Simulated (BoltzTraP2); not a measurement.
# CsLuS₂: Seebeck coefficient across the gap

CsLuS₂ in the trigonal space group R3̄m, with a = 3.951 Å and c = 23.720 Å. Bands from the unnamed code with PBEsol, interpolated and summed by BoltzTraP2 with a constant relaxation time.

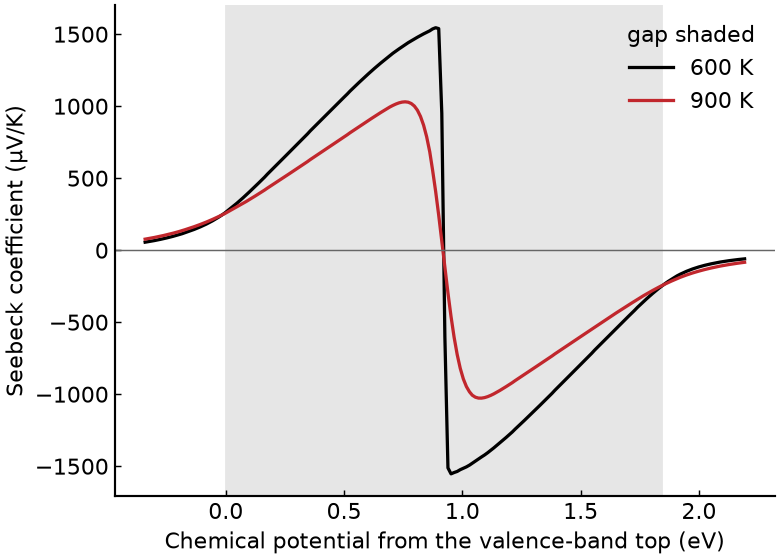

At 600 K S reaches 1546 µV/K on the hole side of the gap and −1552 µV/K on the electron side. It passes through zero at 0.92 eV, where the parts of holes and electrons cancel, close to the middle of the gap. The rule of Goldsmid and Sharp, E_g ≈ 2e|S|T at the largest |S|, gives 1.86 eV; the gap of these bands is 1.85 eV. PBEsol tends to make gaps too small, and the peaks with them. The structure is taken as given: this run doesn't tell whether it is the form that the compound takes at room conditions.

Unless a measurement is named, the values are calculated.

Measured cost of this study's runs, whether or not they are used above (PBEsol, CsLuS2, 4 atoms), all on 2 threads of Intel Xeon 6975P-C (Granite Rapids), shared host:

| program | run | k-mesh | cutoff | dense mesh | wall time |
| --- | --- | --- | --- | --- | --- |
| unnamed code | cell relaxation | 9×9×9 | 420 eV | – | 14 s |
| unnamed code | SCF, dense-mesh levels and bands, from a saved state | 9×9×9 | 420 eV | 18×18×18 | 20 s |
| BoltzTraP2 | BoltzTraP2 interpolation and integration | – | – | 18×18×18 | 5.6 s |
